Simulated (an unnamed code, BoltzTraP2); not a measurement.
# How the level of theory moves the band edges of CdS (Hawleyite)

Aim: how much do the gap and the masses of CdS (Hawleyite) depend on the level of theory, and what does each level cost?

Main program and level: unnamed code; DFT PBEsol, scalar-relativistic, plane waves, PAW, in the first sound run; inputs show where later runs differ.

## (1) The structure

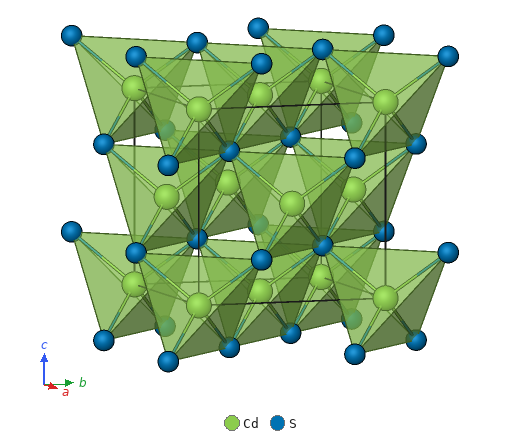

Start, viewed slightly off an axis; cadmium green, sulfur blue. This picture shows the conventional cell, with its axes. Some periodic images of atoms are drawn too.

Structure file:

```cif
data_structure
_symmetry_space_group_name_H-M 'F-43m'
_symmetry_Int_Tables_number 216
_cell_length_a 5.8330
_cell_length_b 5.8330
_cell_length_c 5.8330
_cell_angle_alpha 90.000
_cell_angle_beta 90.000
_cell_angle_gamma 90.000
_cell_volume 198.46
loop_
_atom_site_label
_atom_site_type_symbol
_atom_site_symmetry_multiplicity
_atom_site_Wyckoff_symbol
_atom_site_fract_x
_atom_site_fract_y
_atom_site_fract_z
_atom_site_occupancy
Cd1 Cd 4 a 0.00000 0.00000 0.00000 1
S1 S 4 c 0.25000 0.25000 0.25000 1
```

## (2) Run at the given cell

The cell keeps its given size, so that the results do not carry the functional's error in volume. Symmetry or small forces leave the ions in place.

Contents of input.yaml:

```yaml
crystal:
  lattice:
    - [0.0, 2.9165, 2.9165]
    - [2.9165, 0.0, 2.9165]
    - [2.9165, 2.9165, 0.0]
  atoms:
    - { symbol: Cd, position: [0.0, 0.0, 0.0] }
    - { symbol: S, position: [0.75, 0.75, 0.75] }
kpoints:
  mp_grid: { grid: [8, 8, 8] }
hamiltonian:
  xc: pbesol
scf:
  occupations: { method: gaussian, width: 0.02 }
output:
  forces: true
  stress: true
  eigenvalues: true
  populations: true
```

Command:

```
$ dft run input.yaml --threads 4 --pin off --max-ram 9216MiB --backend cpu --events-out ev --progress --plain --runs-dir out
```

Numbers of over 12 decimals in the logs are rounded to 6 here.

Output:

```text
Engine: dft, aarch64-unknown-linux-gnu
Pseudopotentials: kind: paw
Pseudopotential: Cd, paw, valence charge 20, recommended cutoff 420 eV (normal), Cd.paw
Pseudopotential: S, paw, valence charge 6, recommended cutoff 420 eV (normal), S.paw
Functional definition: PBEsol
  exchange = pbesol_x
  correlation = pbesol_c
Crystal: 2 atoms, lattice volume = 49.615 Å³
[...]
k-point 1: bands = [... 9 lower, -0.4331, 5.7457, 6.6800, 6.6800, 8.6736, 12.9523, 13.4241, 13.4241]
  k-point 2: bands = [... 9 lower, -0.4279, 4.2658, 6.4010, 6.4010, 9.4663, 12.9468, 13.7314, 13.7314]
  k-point 28: bands = [... 9 lower, 0.2035, 2.8460, 4.4910, 4.5786, 12.0988, 12.1668, 13.8975, 14.6672]
--- Löwdin populations: 2 sites ---
  site symbol       q [e]
     0     Cd     18.7397
     1      S      7.0563
  spilling = 0.007844 (of n_electrons = 26.000000)
[key lines of the parts left out:]
SCF converged after 6 iterations
Free energy (F): -9070.222837 eV
Fermi energy:    7.305787 eV
P = ⅓ Tr σ = -0.2711 GPa (-2.711 kbar)
```

Elapsed: 0.84 s, on 4 threads of Arm Neoverse V2, shared host; peak memory 0.33 GiB; 2.7 s of CPU time.

This step gave:

```
free energy                         : -9070.2228 eV
pressure                            : -0.2711 GPa
energy per atom                     : -4535.1114 eV
volume per atom                     : 24.81 Å³
VBM k                               : 0, 0, 0
CBM k                               : 0, 0, 0
gap on the ground-state mesh        : 1.003 eV
direct gap on the ground-state mesh : 1.003 eV
```

At this level the gap is 1.00 eV on the k-mesh of the self-consistent run, which can miss the band edges.

## (3) Effective masses

Central differences along 13 directions give the curvature at each extremum. Two step lengths are used, which the caption names.

input.yaml, the sections that differ from step 2:

```yaml
scf:
  occupations: { method: gaussian, width: 0.01 }
  n_extra_bands: 8
output:
  eigenvalues: true
  eigenstates:
    kpoints:
      - [0.0, 0.0, 0.0]
      - [0.0, 0.003713403, 0.003713403]
      - [0.003713403, 0.0, 0.003713403]
      - [0.003713403, 0.003713403, 0.0]
      - [0.002625773, 0.002625773, 0.005251545]
      - [-0.002625773, 0.002625773, 0.0]
      - [0.002625773, 0.005251545, 0.002625773]
      - [-0.002625773, 0.0, 0.002625773]
      [... 98 more points cut here ...]
checkpoint:
  read: start.run
  write: ck
  compress: false
  write_wavefunctions: false
  write_every: 100000
# crystal, kpoints, hamiltonian: as in step 2
```

Output:

```text
Warning: checkpoint.read: basis.xc_grid differs: saved 2, current 1 (points along each axis for each point of the dense box; where the key is left out runs that use forces, runs that use the stress, dielectric runs by a finite field, finite-displacement phonons, runs of phonons.displacement_patterns under a GGA or a meta-GGA, phonons by method: dfpt, dielectric runs by the response, runs on support functions, runs on [...]
[...]
--- Band table (eV; the first three rows and the last of 29) ---
  k-point 0: bands = [... 9 lower, -0.4321, 6.8040, 6.8040, 6.8040, 7.8070, 13.2241, 13.2241, 13.2241, ... 4 higher]
  k-point 1: bands = [... 9 lower, -0.4332, 5.7456, 6.6800, 6.6800, 8.6736, 12.9523, 13.4241, 13.4241, ... 4 higher]
  k-point 2: bands = [... 9 lower, -0.4280, 4.2658, 6.4010, 6.4010, 9.4662, 12.9468, 13.7314, 13.7314, ... 4 higher]
  k-point 28: bands = [... 9 lower, 0.2034, 2.8460, 4.4909, 4.5786, 12.0988, 12.1668, 13.8975, 14.6672, ... 4 higher]
[key lines of the parts left out:]
SCF converged after 2 iterations
Free energy (F): -9070.222852 eV
Fermi energy:    7.305590 eV
```

Elapsed: 2.5 s, on 4 threads; peak memory 0.32 GiB.

This step gave:

```yaml
free_energy: -9070.2229 eV
gap: 1.003 eV
least_direct_gap_at_the_extrema: 1.003 eV
```

Principal masses from central differences at 0.008 and 0.03 1/Å; none where several bands meet, where no mass tensor could be fitted or where the gap at the point is too small for a parabola. Band extrema:

```csv
band,point,k1,k2,k3,valleys in the zone,degeneracy,E - E_VBM (eV),direct gap there (eV),m1 (m_e),m2 (m_e),m3 (m_e),DOS mass of one valley (m_e),conductivity mass (m_e),non-parabolicity (1/eV)
conduction,Γ,0,0,0,1,1,1.003,1.003,0.112,0.112,0.112,0.112,0.112,0.98
valence,Γ,0,0,0,1,3,0,1.003,-,-,-,-,-,-
```

The refined gap is 1.003 eV, within a few meV of the value on the ground-state mesh. The valence top is threefold here, which spin–orbit coupling would split.

## (4) Self-consistent run, LDA

This step: DFT LDA, scalar-relativistic, plane waves, PAW (unnamed code).

input.yaml, the sections that differ from step 3:

```yaml
hamiltonian:
  xc: lda
scf:
  occupations: { method: gaussian, width: 0.01 }
output:
  forces: true
  stress: true
  eigenvalues: true
  populations: true
# crystal, kpoints: as in step 3
# checkpoint: removed
```

Output:

```text
[...]
Crystal: 2 atoms, lattice volume = 49.615 Å³
Basis set: ecut = 420 eV, 941 PW (Γ)
Bands: 17, of which v1, the nominal top of the filled ones, is band 13 counted from 1 (12 counted from 0)
Symmetry: 24 space group operations
[...]
k-points: 29 of 512 (time reversal used)
[...]
k-point 1: bands = [... 9 lower, -0.6468, 5.5348, 6.5030, 6.5030, 8.3881, 12.6882, 13.1656, 13.1656]
  k-point 2: bands = [... 9 lower, -0.6417, 4.0512, 6.2220, 6.2220, 9.1718, 12.6798, 13.4765, 13.4765]
  k-point 28: bands = [... 9 lower, -0.0062, 2.6190, 4.2965, 4.3872, 11.8617, 11.8856, 13.6206, 14.4172]
--- Löwdin populations: 2 sites ---
  site symbol       q [e]
     0     Cd     18.7546
     1      S      7.0361
  spilling = 0.008051 (of n_electrons = 26.000000)
[key lines of the parts left out:]
SCF converged after 6 iterations
Free energy (F): -8988.629430 eV
Fermi energy:    7.060198 eV
P = ⅓ Tr σ = -2.4578 GPa (-24.578 kbar)
```

The job ended after 0.79 s (4 threads; peak memory 0.33 GiB).

Numbers from this step:

```yaml
free_energy: -8988.6294 eV
pressure: -2.458 GPa
energy_per_atom: -4494.3147 eV
gap_on_the_ground_state_mesh: 0.8639 eV
direct_gap_on_the_ground_state_mesh: 0.8639 eV
```

Against step 2 (now LDA and smearing width 0.01 eV), the gap on the ground-state mesh goes from 1.00 to 0.864 eV and the pressure goes from -0.271 GPa to -2.46 GPa.

## (5) Effective masses, LDA

The geometry of step 3 again, with the functional changed.

input.yaml, the sections that differ from step 4:

```yaml
scf:
  occupations: { method: gaussian, width: 0.01 }
  n_extra_bands: 8
output:
  eigenvalues: true
  eigenstates:
    kpoints:
      - [0.0, 0.0, 0.0]
      - [0.0, 0.003713403, 0.003713403]
      - [0.003713403, 0.0, 0.003713403]
      - [0.003713403, 0.003713403, 0.0]
      - [0.002625773, 0.002625773, 0.005251545]
      - [-0.002625773, 0.002625773, 0.0]
      - [0.002625773, 0.005251545, 0.002625773]
      - [-0.002625773, 0.0, 0.002625773]
      [... 98 more points cut here ...]
checkpoint:
  read: start.run
  write: ck
  compress: false
  write_wavefunctions: false
  write_every: 100000
# crystal, kpoints, hamiltonian: as in step 4
```

Total energies of two functionals don't compare.

Output:

```text
[...]
Crystal: 2 atoms, lattice volume = 49.615 Å³
Basis set: ecut = 420 eV, 941 PW (Γ)
Bands: 21, of which v1, the nominal top of the filled ones, is band 13 counted from 1 (12 counted from 0)
Symmetry: 24 space group operations
[...]
k-points: 29 of 512 (time reversal used)
[...]
--- Band table (eV; the first three rows and the last of 29) ---
  k-point 0: bands = [... 9 lower, -0.6457, 6.6282, 6.6282, 6.6282, 7.4921, 12.9655, 12.9655, 12.9655, ... 4 higher]
  k-point 1: bands = [... 9 lower, -0.6469, 5.5348, 6.5030, 6.5030, 8.3881, 12.6882, 13.1656, 13.1656, ... 4 higher]
  k-point 2: bands = [... 9 lower, -0.6418, 4.0511, 6.2220, 6.2220, 9.1718, 12.6798, 13.4765, 13.4765, ... 4 higher]
  k-point 28: bands = [... 9 lower, -0.0063, 2.6190, 4.2965, 4.3872, 11.8616, 11.8856, 13.6206, 14.4172, ... 4 higher]
[key lines of the parts left out:]
SCF converged after 2 iterations
Free energy (F): -8988.629430 eV
Fermi energy:    7.060194 eV
```

Wall time 2.4 s (4 threads); peak memory 0.32 GiB.

This step gave:

```yaml
gap: 0.8639 eV
least_direct_gap_at_the_extrema: 0.8639 eV
```

Principal masses from central differences at 0.008 and 0.03 1/Å; none where several bands meet, where no mass tensor could be fitted or where the gap at the point is too small for a parabola. Band extrema:

```csv
band,point,k1,k2,k3,valleys in the zone,degeneracy,E - E_VBM (eV),direct gap there (eV),m1 (m_e),m2 (m_e),m3 (m_e),DOS mass of one valley (m_e),conductivity mass (m_e),non-parabolicity (1/eV)
conduction,Γ,0,0,0,1,1,0.8639,0.8639,0.0979,0.0979,0.0979,0.0979,0.0979,1.1
valence,Γ,0,0,0,1,3,0,0.8639,-,-,-,-,-,-
```

The gap goes from 1.00 eV at the first level to 0.86 eV.

## (6) Self-consistent run, PBE

The same cell under PBE, so that only the level of theory changes.

This step: DFT PBE, scalar-relativistic, plane waves, PAW (unnamed code).

input.yaml, the sections that differ from step 5:

```yaml
hamiltonian:
  xc: pbe
scf:
  occupations: { method: gaussian, width: 0.01 }
output:
  forces: true
  stress: true
  eigenvalues: true
  populations: true
# crystal, kpoints: as in step 5
# checkpoint: removed
```

Output:

```text
[...]
Crystal: 2 atoms, lattice volume = 49.615 Å³
Basis set: ecut = 420 eV, 941 PW (Γ), exchange–correlation on 60×60×60 points (8 copies of the dense FFT grid, shifted against one another)
Bands: 17, of which v1, the nominal top of the filled ones, is band 13 counted from 1 (12 counted from 0)
Symmetry: 24 space group operations
[...]
k-points: 29 of 512 (time reversal used)
[...]
k-point 1: bands = [... 9 lower, -0.3318, 5.8891, 6.7883, 6.7883, 8.8912, 13.1770, 13.6335, 13.6335]
  k-point 2: bands = [... 9 lower, -0.3265, 4.4215, 6.5140, 6.5140, 9.6900, 13.1823, 13.9385, 13.9385]
  k-point 28: bands = [... 9 lower, 0.2991, 3.0144, 4.6477, 4.7261, 12.3343, 12.3387, 14.1342, 14.9414]
--- Löwdin populations: 2 sites ---
  site symbol       q [e]
     0     Cd     18.7275
     1      S      7.0783
  spilling = 0.007471 (of n_electrons = 26.000000)
[key lines of the parts left out:]
SCF converged after 6 iterations
Free energy (F): -9157.807818 eV
Fermi energy:    7.482791 eV
P = ⅓ Tr σ = 2.8482 GPa (28.482 kbar)
```

Wall time 0.78 s (4 threads); peak memory 0.33 GiB; 2.6 s of CPU time.

Numbers from this step:

* free energy: -9157.8078 eV
* pressure: 2.848 GPa
* energy per atom: -4578.9039 eV
* gap on the ground-state mesh: 1.145 eV
* direct gap on the ground-state mesh: 1.145 eV

Against step 4 (now PBE), the gap on the ground-state mesh goes from 0.864 to 1.15 eV.

## (7) Effective masses, PBE

Against step 5, at the same geometry, the functional changes.

input.yaml, the sections that differ from step 6:

```yaml
scf:
  occupations: { method: gaussian, width: 0.01 }
  n_extra_bands: 8
output:
  eigenvalues: true
  eigenstates:
    kpoints:
      - [0.0, 0.0, 0.0]
      - [0.0, 0.003713403, 0.003713403]
      - [0.003713403, 0.0, 0.003713403]
      - [0.003713403, 0.003713403, 0.0]
      - [0.002625773, 0.002625773, 0.005251545]
      - [-0.002625773, 0.002625773, 0.0]
      - [0.002625773, 0.005251545, 0.002625773]
      - [-0.002625773, 0.0, 0.002625773]
      [... 98 more points cut here ...]
checkpoint:
  read: start.run
  write: ck
  compress: false
  write_wavefunctions: false
  write_every: 100000
# crystal, kpoints, hamiltonian: as in step 6
```

Output:

```text
[...]
Crystal: 2 atoms, lattice volume = 49.615 Å³
Basis set: ecut = 420 eV, 941 PW (Γ)
Bands: 21, of which v1, the nominal top of the filled ones, is band 13 counted from 1 (12 counted from 0)
Symmetry: 24 space group operations
[...]
k-points: 29 of 512 (time reversal used)
[...]
--- Band table (eV; the first three rows and the last of 29) ---
  k-point 0: bands = [... 9 lower, -0.3307, 6.9100, 6.9100, 6.9100, 8.0555, 13.4359, 13.4359, 13.4359, ... 4 higher]
  k-point 1: bands = [... 9 lower, -0.3318, 5.8891, 6.7883, 6.7883, 8.8912, 13.1770, 13.6335, 13.6335, ... 4 higher]
  k-point 2: bands = [... 9 lower, -0.3265, 4.4215, 6.5140, 6.5140, 9.6900, 13.1823, 13.9385, 13.9385, ... 4 higher]
  k-point 28: bands = [... 9 lower, 0.2991, 3.0144, 4.6477, 4.7261, 12.3343, 12.3387, 14.1342, 14.9414, ... 4 higher]
[key lines of the parts left out:]
SCF converged after 2 iterations
Free energy (F): -9157.807825 eV
Fermi energy:    7.482795 eV
```

Elapsed: 2.5 s, on 4 threads; peak memory 0.32 GiB; 9.1 s of CPU time.

Numbers from this step:

| Item | Value |
| --- | --- |
| gap | 1.145 eV |
| least direct gap at the extrema | 1.145 eV |

Principal masses from central differences at 0.008 and 0.03 1/Å; none where several bands meet, where no mass tensor could be fitted or where the gap at the point is too small for a parabola. Band extrema:

```csv
band,point,k1,k2,k3,valleys in the zone,degeneracy,E - E_VBM (eV),direct gap there (eV),m1 (m_e),m2 (m_e),m3 (m_e),DOS mass of one valley (m_e),conductivity mass (m_e),non-parabolicity (1/eV)
conduction,Γ,0,0,0,1,1,1.145,1.145,0.125,0.125,0.125,0.125,0.125,-
valence,Γ,0,0,0,1,3,0,1.145,-,-,-,-,-,-
```

The gap goes from 1.00 eV at the first level to 1.15 eV.

## (8) Self-consistent run, r2SCAN

The same cell under r2SCAN, with the cutoff that its files recommend.

This step: DFT r2SCAN, scalar-relativistic, plane waves, PAW (unnamed code).

input.yaml, the sections that differ from step 7:

```yaml
hamiltonian:
  xc: r2scan
scf:
  occupations: { method: gaussian, width: 0.01 }
output:
  forces: true
  stress: true
  eigenvalues: true
  populations: true
# crystal, kpoints: as in step 7
# checkpoint: removed
```

Output:

```text
[...]
Crystal: 2 atoms, lattice volume = 49.615 Å³
Basis set: ecut = 500 eV, 1243 PW (Γ), exchange–correlation on 128×128×128 points (64 copies of the dense FFT grid, shifted against one another)
Bands: 17, of which v1, the nominal top of the filled ones, is band 13 counted from 1 (12 counted from 0)
Symmetry: 24 space group operations
[...]
k-point 1: bands = [... 9 lower, -0.8488, 5.6661, 6.5196, 6.5196, 9.0342, 13.4110, 13.9103, 13.9103]
  k-point 2: bands = [... 9 lower, -0.8432, 4.1571, 6.2408, 6.2408, 9.8768, 13.3685, 14.2063, 14.2063]
  k-point 28: bands = [... 9 lower, -0.2039, 2.7405, 4.3418, 4.3983, 12.3686, 12.6020, 14.4353, 15.0625]
--- Löwdin populations: 2 sites ---
  site symbol       q [e]
     0     Cd     18.6932
     1      S      7.1216
  spilling = 0.007121 (of n_electrons = 26.000000)
[key lines of the parts left out:]
SCF converged after 6 iterations
Free energy (F): -9175.605128 eV
Fermi energy:    7.440740 eV
P = ⅓ Tr σ = 1.4639 GPa (14.639 kbar)
```

Run time: 1.9 s. Hardware: 4 threads; peak memory 0.47 GiB; 6.6 s of CPU time.

Numbers from this step:

```yaml
free_energy: -9175.6051 eV
pressure: 1.464 GPa
energy_per_atom: -4587.8026 eV
gap_on_the_ground_state_mesh: 1.596 eV
direct_gap_on_the_ground_state_mesh: 1.596 eV
```

Against step 6 (now r2SCAN and cutoff 500 eV), the gap on the ground-state mesh goes from 1.15 to 1.60 eV and the pressure goes from 2.85 GPa to 1.46 GPa. The first move goes the expected way: in the generalised Kohn-Sham scheme the meta-GGA's τ-dependent potential widens gaps.

## (9) Effective masses, r2SCAN

Against step 7, at the same geometry, the functional and the cutoff change.

input.yaml, the sections that differ from step 8:

```yaml
scf:
  occupations: { method: gaussian, width: 0.01 }
  n_extra_bands: 8
output:
  eigenvalues: true
  eigenstates:
    kpoints:
      - [0.0, 0.0, 0.0]
      - [0.0, 0.003713403, 0.003713403]
      - [0.003713403, 0.0, 0.003713403]
      - [0.003713403, 0.003713403, 0.0]
      - [0.002625773, 0.002625773, 0.005251545]
      - [-0.002625773, 0.002625773, 0.0]
      - [0.002625773, 0.005251545, 0.002625773]
      - [-0.002625773, 0.0, 0.002625773]
      [... 98 more points cut here ...]
checkpoint:
  read: start.run
  write: ck
  compress: false
  write_wavefunctions: false
  write_every: 100000
# crystal, kpoints, hamiltonian: as in step 8
```

The cutoff isn't typed and follows the default for these files.

Output:

```text
[...]
Crystal: 2 atoms, lattice volume = 49.615 Å³
Basis set: ecut = 500 eV, 1243 PW (Γ), exchange–correlation on 128×128×128 points (64 copies of the dense FFT grid, shifted against one another)
Bands: 21, of which v1, the nominal top of the filled ones, is band 13 counted from 1 (12 counted from 0)
Symmetry: 24 space group operations
[...]
k-points: 29 of 512 (time reversal used)
[...]
--- Band table (eV; the first three rows and the last of 29) ---
  k-point 0: bands = [... 9 lower, -0.8480, 6.6429, 6.6429, 6.6429, 8.2385, 13.7065, 13.7065, 13.7065, ... 4 higher]
  k-point 1: bands = [... 9 lower, -0.8489, 5.6661, 6.5196, 6.5196, 9.0342, 13.4110, 13.9103, 13.9103, ... 4 higher]
  k-point 2: bands = [... 9 lower, -0.8432, 4.1571, 6.2408, 6.2408, 9.8767, 13.3685, 14.2063, 14.2063, ... 4 higher]
  k-point 28: bands = [... 9 lower, -0.2040, 2.7405, 4.3418, 4.3982, 12.3686, 12.6020, 14.4353, 15.0625, ... 4 higher]
[key lines of the parts left out:]
SCF converged after 2 iterations
Free energy (F): -9175.605128 eV
Fermi energy:    7.440720 eV
```

It took 4.8 s on 4 threads; peak memory 0.44 GiB; 18 s of CPU time.

This step gave:

```
gap                             : 1.596 eV
least direct gap at the extrema : 1.596 eV
```

Principal masses from central differences at 0.008 and 0.03 1/Å; none where several bands meet, where no mass tensor could be fitted or where the gap at the point is too small for a parabola. Band extrema:

```csv
band,point,k1,k2,k3,valleys in the zone,degeneracy,E - E_VBM (eV),direct gap there (eV),m1 (m_e),m2 (m_e),m3 (m_e),DOS mass of one valley (m_e),conductivity mass (m_e),non-parabolicity (1/eV)
conduction,Γ,0,0,0,1,1,1.596,1.596,0.154,0.154,0.154,0.154,0.154,-
valence,Γ,0,0,0,1,3,0,1.596,-,-,-,-,-,-
```

The gap goes from 1.00 eV at the first level to 1.60 eV.

[end of part 1 of 2]

[Launcher and loader lines and one remark on files are left out of these logs.]

[Logs are printed without paths, hosts, clocks, repeated set-up lines and the standing remarks that a program may print on its own settings, such as how far it seeks lower states.]

[Hosts, paths, dates, database ids (printed as entryN), source tags and the programs' standing remarks are cut or masked in the printed files.]
